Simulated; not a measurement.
# MgF2 (P4_2/mnm): Cu_Mg, q = +1, part 2 of 3

Aim: the structure, spin and electronic states of Cu_Mg in MgF2 (P4_2/mnm) with charge +1. The model is a cell of 72 host atoms with 1 Mg taken out and 1 Cu put in.

Plane-wave PAW DFT, PBEsol; relaxation and single points of a defect supercell at fixed charge in a uniform background.

So far. Step 2 (Relaxing the atoms, PBEsol): After 80 cycles the residual stands at 0.90, against 0.37 at cycle 41 and a least value of 0.021. The cap of 80 cycles in the input ended the loop.

**3. Relaxation**

Level of this step: plane-wave PAW DFT, PBEsol; relaxation of all atoms of a defect supercell at fixed charge in a uniform background; PAW set soft_1.

Random displacements of about 0.05 Å break the site symmetry at the start, so that the relaxation can reach a distorted minimum if there is one. Forces are taken at one point at (¼, ¼, ¼). The cell holds 1 electron fewer than the neutral one, with a uniform background that keeps it neutral on the whole.

Run again with a Fermi–Dirac width of 0.01 eV in place of fixed occupations.

qp1.relax_smeared/input.yaml reads:

```yaml
crystal:
  lattice:
    - [9.27873723, 0.0, 0.0]
    - [0.0, 9.27873723, 0.0]
    - [0.0, 0.0, 9.19092355]
  atoms:
    - { symbol: Mg, position: [0.25, 0.25, 0.16666667] }
    - { symbol: Mg, position: [0.0, 0.0, 0.0] }
    - { symbol: F, position: [0.34826869, 0.34826869, 0.0] }
    - { symbol: F, position: [0.40173131, 0.09826869, 0.16666667] }
    - { symbol: F, position: [0.15173131, 0.15173131, 0.0] }
    - { symbol: F, position: [0.09826869, 0.40173131, 0.16666667] }
    - { symbol: Mg, position: [0.25, 0.25, 0.5] }
    - { symbol: Mg, position: [0.0, 0.0, 0.33333333] }
    - { symbol: F, position: [0.34826869, 0.34826869, 0.33333333] }
    - { symbol: F, position: [0.40173131, 0.09826869, 0.5] }
    - { symbol: F, position: [0.15173131, 0.15173131, 0.33333333] }
    - { symbol: F, position: [0.09826869, 0.40173131, 0.5] }
    - { symbol: Mg, position: [0.25, 0.25, 0.83333333] }
    - { symbol: Mg, position: [0.0, 0.0, 0.66666667] }
    - { symbol: F, position: [0.34826869, 0.34826869, 0.66666667] }
    - { symbol: F, position: [0.40173131, 0.09826869, 0.83333333] }
    - { symbol: F, position: [0.15173131, 0.15173131, 0.66666667] }
    - { symbol: F, position: [0.09826869, 0.40173131, 0.83333333] }
    - { symbol: Mg, position: [0.25, 0.75, 0.16666667] }
    - { symbol: Mg, position: [0.0, 0.5, 0.0] }
    - { symbol: F, position: [0.34826869, 0.84826869, 0.0] }
    - { symbol: F, position: [0.40173131, 0.59826869, 0.16666667] }
    - { symbol: F, position: [0.15173131, 0.65173131, 0.0] }
    - { symbol: F, position: [0.09826869, 0.90173131, 0.16666667] }
    - { symbol: Mg, position: [0.25, 0.75, 0.5] }
    - { symbol: Mg, position: [0.0, 0.5, 0.33333333] }
    - { symbol: F, position: [0.34826869, 0.84826869, 0.33333333] }
    - { symbol: F, position: [0.40173131, 0.59826869, 0.5] }
    - { symbol: F, position: [0.15173131, 0.65173131, 0.33333333] }
    - { symbol: F, position: [0.09826869, 0.90173131, 0.5] }
    - { symbol: Mg, position: [0.25, 0.75, 0.83333333] }
    - { symbol: Mg, position: [0.0, 0.5, 0.66666667] }
    - { symbol: F, position: [0.34826869, 0.84826869, 0.66666667] }
    - { symbol: F, position: [0.40173131, 0.59826869, 0.83333333] }
    - { symbol: F, position: [0.15173131, 0.65173131, 0.66666667] }
    - { symbol: F, position: [0.09826869, 0.90173131, 0.83333333] }
    - { symbol: Mg, position: [0.75, 0.25, 0.16666667] }
    - { symbol: Mg, position: [0.5, 0.0, 0.0] }
    - { symbol: F, position: [0.84826869, 0.34826869, 0.0] }
    - { symbol: F, position: [0.90173131, 0.09826869, 0.16666667] }
    - { symbol: F, position: [0.65173131, 0.15173131, 0.0] }
    - { symbol: F, position: [0.59826869, 0.40173131, 0.16666667] }
    - { symbol: Mg, position: [0.75, 0.25, 0.5] }
    - { symbol: Mg, position: [0.5, 0.0, 0.33333333] }
    - { symbol: F, position: [0.84826869, 0.34826869, 0.33333333] }
    - { symbol: F, position: [0.90173131, 0.09826869, 0.5] }
    - { symbol: F, position: [0.65173131, 0.15173131, 0.33333333] }
    - { symbol: F, position: [0.59826869, 0.40173131, 0.5] }
    - { symbol: Mg, position: [0.75, 0.25, 0.83333333] }
    - { symbol: Mg, position: [0.5, 0.0, 0.66666667] }
    - { symbol: F, position: [0.84826869, 0.34826869, 0.66666667] }
    - { symbol: F, position: [0.90173131, 0.09826869, 0.83333333] }
    - { symbol: F, position: [0.65173131, 0.15173131, 0.66666667] }
    - { symbol: F, position: [0.59826869, 0.40173131, 0.83333333] }
    - { symbol: Mg, position: [0.75, 0.75, 0.16666667] }
    - { symbol: Mg, position: [0.5, 0.5, 0.0] }
    - { symbol: F, position: [0.84826869, 0.84826869, 0.0] }
    - { symbol: F, position: [0.90173131, 0.59826869, 0.16666667] }
    - { symbol: F, position: [0.65173131, 0.65173131, 0.0] }
    - { symbol: F, position: [0.59826869, 0.90173131, 0.16666667] }
    - { symbol: Mg, position: [0.75, 0.75, 0.5] }
    - { symbol: Mg, position: [0.5, 0.5, 0.33333333] }
    - { symbol: F, position: [0.84826869, 0.84826869, 0.33333333] }
    - { symbol: F, position: [0.90173131, 0.59826869, 0.5] }
    - { symbol: F, position: [0.65173131, 0.65173131, 0.33333333] }
    - { symbol: F, position: [0.59826869, 0.90173131, 0.5] }
    - { symbol: Mg, position: [0.75, 0.75, 0.83333333] }
    - { symbol: Cu, position: [0.5, 0.5, 0.66666667] }
    - { symbol: F, position: [0.84826869, 0.84826869, 0.66666667] }
    - { symbol: F, position: [0.90173131, 0.59826869, 0.83333333] }
    - { symbol: F, position: [0.65173131, 0.65173131, 0.66666667] }
    - { symbol: F, position: [0.59826869, 0.90173131, 0.83333333] }
  host:
    repeats: [2, 2, 3]
    atoms:
      - { symbol: Mg, position: [0.5, 0.5, 0.5] }
      - { symbol: Mg, position: [0.0, 0.0, 0.0] }
      - { symbol: F, position: [0.69653738, 0.69653738, 0.0] }
      - { symbol: F, position: [0.80346262, 0.19653738, 0.5] }
      - { symbol: F, position: [0.30346262, 0.30346262, 0.0] }
      - { symbol: F, position: [0.19653738, 0.80346262, 0.5] }
total_charge: 1
basis:
  ecutwfc: 420
  xc_grid: 2
hamiltonian:
  xc: pbesol
  pseudopotentials: { kind: paw, paw: { folder: soft_1 }, xc_functional: pbe }
kpoints:
  mp_grid: { grid: [1, 1, 1], shift: [0.25, 0.25, 0.25] }
scf:
  occupations: { method: fermi_dirac, width: 0.01 }
  max_iter: 80
output:
  forces: true
  charged_corrections:
    epsilon: [2.03, 2.03, 2.06]
    static_epsilon: [5.73, 5.73, 4.84]
    defect_position: [0.5, 0.5, 0.666667]
relax:
  f_tol: 0.02
  max_steps: 80
  random_displacement: { amplitude: 0.05, seed: 8520 }
checkpoint:
  write: "../qp1.relax_smeared.run"
  compress: false
  write_wavefunctions: true
  write_every: 100000
```

The run is started by

```sh
> dft run input.yaml --threads 4 --pin off --max-ram 15073MiB --backend cpu --events-out ev --progress --plain --runs-dir out
```

Numbers of over 12 decimals in the logs are rounded to 6 here.

What it wrote:

```text
[...]
Crystal: 72 atoms, lattice volume = 791.292 Å³
Basis set: ecut = 420 eV, 15483 PW (Γ), exchange–correlation on 128×128×128 points (8 copies of the dense FFT grid, shifted against one another)
Bands: 364, of which v1, the nominal top of the filled ones, is band 292 counted from 1 (291 counted from 0)
Symmetry: 1 space group operations
k-points: 1
[...]
SCF iter   1: F=—  HF=-89137.898938 eV  |F-HF|=—  |Δ(HF+E_count)|=         —  Δρ=1.41e-1  dr2=1.15e2  ethr=3.10e-3  ⟨swp⟩=7.0  Hψ=1416  notcnv=0  defer=19
[...]
SCF iter  27: F=-89102.935791 eV  HF=-89102.935795 eV  |F-HF|=4.05e-6  |Δ(HF+E_count)|=   5.50e-7  Δρ=2.49e-5  dr2=3.97e-6  ethr=1.71e-9  ⟨swp⟩=3.0  Hψ=720  notcnv=0
SCF 1 converged in 27 iterations: F = -89102.935791 eV  dr2 = 3.97e-6
[...]
relax step   1: F+E_penalty+E_count = -89102.93579140 eV  Δ(F+E_penalty+E_count) = +0.000e0 eV  max|allowed force component| = 1.055e0 eV/Å  Δτ_max = 0.0000 Å  (27 SCF iters, dr2 threshold 1.00e-5 eV, accepted)
[... the SCF cycles and remarks between the steps are left out from here to the last step ...]
relax step   2: F+E_penalty+E_count = -89103.50429524 eV  Δ(F+E_penalty+E_count) = -5.685e-1 eV  max|allowed force component| = 8.258e-1 eV/Å  Δτ_max = 0.0427 Å  (18 SCF iters, dr2 threshold 6.96e-5 eV, accepted)
relax step   3: F+E_penalty+E_count = -89104.10841815 eV  Δ(F+E_penalty+E_count) = -6.041e-1 eV  max|allowed force component| = 2.028e-1 eV/Å  Δτ_max = 0.1109 Å  (19 SCF iters, dr2 threshold 4.26e-5 eV, accepted)
relax step   4: F+E_penalty+E_count = -89104.13536432 eV  Δ(F+E_penalty+E_count) = -2.695e-2 eV  max|allowed force component| = 8.002e-2 eV/Å  Δτ_max = 0.0270 Å  (14 SCF iters, dr2 threshold 2.57e-6 eV, accepted)
relax step   5: F+E_penalty+E_count = -89104.14021404 eV  Δ(F+E_penalty+E_count) = -4.850e-3 eV  max|allowed force component| = 1.908e-2 eV/Å  Δτ_max = 0.0071 Å  (12 SCF iters, dr2 threshold 4.00e-7 eV, accepted)
iter 1 solved again at ethr=3.01e-11 eV; its pass at ethr=3.10e-3 eV (dr2=1.76e-7 eV) is discarded
[...]
SCF iter   6: F=-89104.140214 eV  HF=-89104.140214 eV  |F-HF|=1.09e-8  |Δ(HF+E_count)|=   1.65e-8  Δρ=1.46e-6  dr2=1.24e-8  ethr=1.71e-11  ⟨swp⟩=2.0  Hψ=917  notcnv=0
SCF 6 converged in 6 iterations: F = -89104.140214 eV  dr2 = 1.24e-8
relax step   6: F+E_penalty+E_count = -89104.14021412 eV  Δ(F+E_penalty+E_count) = -8.695e-8 eV  max|allowed force component| = 1.907e-2 eV/Å  Δτ_max = 0.0000 Å  (6 SCF iters, accepted)
NSCF: frozen V_eff on 1 k-points
the band table was solved once a step of the walk had ended and its energy, with any forces and stress, was formed, with the checks that follow a solve (1387 applications of the Hamiltonian). They found nothing against the state; [...]
SCF converged after 6 iterations
Free energy (F): -89104.140214 eV
[...]
Internal energy: -89104.112626 eV  (E = F + TS)
E sigma→0 (E₀):  -89104.126420 eV
Entropy (-TS):   -0.027588 eV (-0.383 meV/atom)
Fermi energy:    2.753136 eV
[...]
--- Forces (eV/Å), atoms counted from 1 ---
  atom   1  Mg     0.00526283     0.00340356     0.00201392
  atom   2  Mg     0.00065506     0.00078935    -0.00319303
  [... 12 atoms left out ...]
  atom  15  F     -0.00070300    -0.00153759     0.00024832
  [... 12 atoms left out ...]
  atom  28  F     -0.00201246     0.00188484    -0.00217415
  [... 5 atoms left out ...]
  atom  34  F     -0.00191123     0.00201612    -0.00008268
  atom  35  F     -0.00036634    -0.00027939     0.00095290
  [... 12 atoms left out ...]
  atom  48  F      0.00131053    -0.00230609     0.00168888
  [... 5 atoms left out ...]
  atom  54  F      0.00148083    -0.00220128     0.00046949
  [... 1 atom left out ...]
  atom  56  Mg     0.00038888    -0.00132132    -0.01889596
  [... 5 atoms left out ...]
  atom  62  Mg    -0.00066650    -0.00048056     0.01907204
  [... 5 atoms left out ...]
  atom  68  Cu    -0.00070529     0.00098467    -0.00046612
  [... 2 atoms left out ...]
  atom  71  F      0.00162406     0.00063779     0.00060260
  [... 1 atom left out ...]
  max |Σ_I F_I| component: 5.55e-6 eV/Å
--- Charged-cell corrections in eV (Makov–Payne, q = +1.000 e, ε = [5.730, 5.730, 4.840]) ---
  F (periodic)     = -89104.140214  (uncorrected; the corrections below are reported, never added to it)
  E_corr1          = +0.406973  (monopole, q²α_M/2ε̄L, of the cell on which ε is isotropic)
  F Makov-Payne    = -89103.733241  (F + E_corr1; no measured alignment; for a localised charge, not one spread in a band: unchecked)
  no potential alignment in this run, which stands beside a crystal: run the host's input off dft write-host-input, and read the two finished runs by dft place-levels (neither reads a slab, a wire or a sheet, whose cell leaves a vacuum)
--- Band table (eV) ---
[...]
--- Relaxed structure (6 steps of the walk, 6 accepted, 0 SCFs on fresh bases) ---
  F+E_penalty+E_count = -89104.14021412 eV   max|allowed force component| = 1.907e-2 eV/Å
  atoms:
    - { symbol: Mg, position: [0.250491, 0.250331, 0.166742] }
    - { symbol: Mg, position: [0.000348, 0.000149, 0.001309] }
    [... 12 atoms left out ...]
    - { symbol: F, position: [0.355035, 0.354879, 0.666725] }
    [... 12 atoms left out ...]
    - { symbol: F, position: [0.404657, 0.595995, 0.506599] }
    [... 5 atoms left out ...]
    - { symbol: F, position: [0.404422, 0.595895, 0.827059] }
    - { symbol: F, position: [0.152443, 0.651931, 0.666735] }
    [... 12 atoms left out ...]
    - { symbol: F, position: [0.596272, 0.404436, 0.506394] }
    [... 5 atoms left out ...]
    - { symbol: F, position: [0.596044, 0.404329, 0.826919] }
    [... 1 atom left out ...]
    - { symbol: Mg, position: [0.500293, 0.500204, 0.003194] }
    [... 5 atoms left out ...]
    - { symbol: Mg, position: [0.500345, 0.500134, 0.330284] }
    [... 5 atoms left out ...]
    - { symbol: Cu, position: [0.500352, 0.500140, 0.666744] }
    [... 2 atoms left out ...]
    - { symbol: F, position: [0.645606, 0.645470, 0.666758] }
    [... 1 atom left out ...]
```

Elapsed: 2.3 min, on 4 threads of Arm Neoverse V1, shared host; peak memory 1.9 GiB.

Relaxation path:

```
step  energy less that of the first step (eV)  largest force component (eV/Å)
   1                                   0.0000                          1.0553
   2                                  -0.5685                          0.8258
   3                                  -1.1726                          0.2028
   4                                  -1.1996                          0.0800
   5                                  -1.2044                          0.0191
   6                                  -1.2044                          0.0191
```

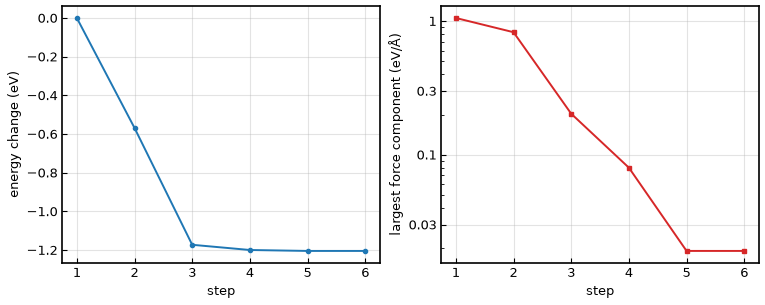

Energy and largest force along the relaxation.

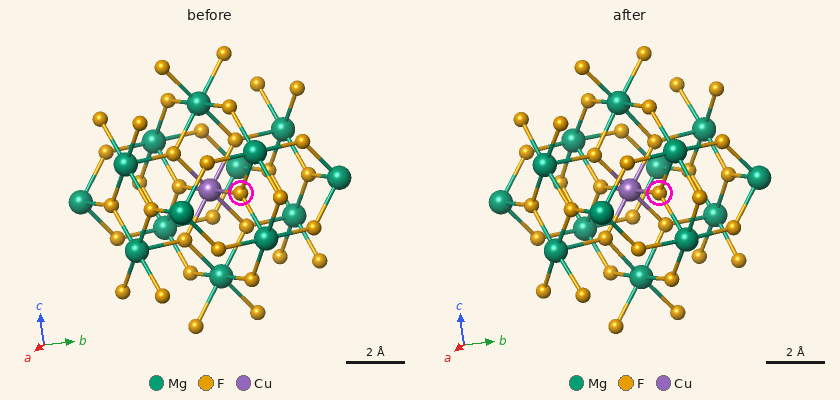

Before and after: the atoms that start within 5 Å of the centre. F71, which moves most, is ringed if it is among them.

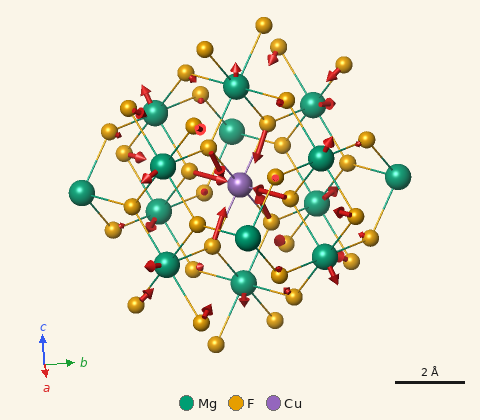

Displacements in the relaxation from the typed sites near the centre, exaggerated, the mean shift taken out; the longest in the cell stands for 0.08 Å.

The atoms that moved most (Å, from the sites as typed, ahead of the random displacement, the mean shift of all atoms taken out):

```
atom      dx      dy      dz  length
 F71  -0.060  -0.060   0.000   0.085
 F15   0.060   0.060   0.000   0.084
 F28   0.024  -0.023   0.060   0.068
 F54  -0.024   0.023  -0.060   0.068
 F34   0.022  -0.024  -0.058   0.067
 F48  -0.022   0.024   0.058   0.066
Mg49   0.031  -0.031  -0.011   0.046
Mg43   0.032  -0.031   0.010   0.045
```

The largest force component ends at 0.0191 eV/Å, within the tolerance of 0.02 eV/Å. The energy fell by 1.20 eV, counted from the randomly displaced start.

Neighbours of Cu68 at the end:

```
atom  distance (Å)
 F15         1.907
 F71         1.907
 F28         1.935
 F54         1.935
 F48         1.937
 F34         1.937
Mg56         3.092
Mg62         3.092
```

[end of part 2 of 3]

[Logs are printed without paths, hosts, clocks, repeated set-up lines and the standing remarks that a program may print on its own settings, such as how far it seeks lower states.]

[Hosts, paths, dates, database ids (printed as entryN), source tags and the programs' standing remarks are cut or masked in the printed files.]

[A defect's name tells the site on which it was built; relaxed atoms can leave that site.]

[For some hosts the program warned that the k-mesh of the response run may be too coarse for force constants and the static dielectric constant; such warnings are not shown here.]
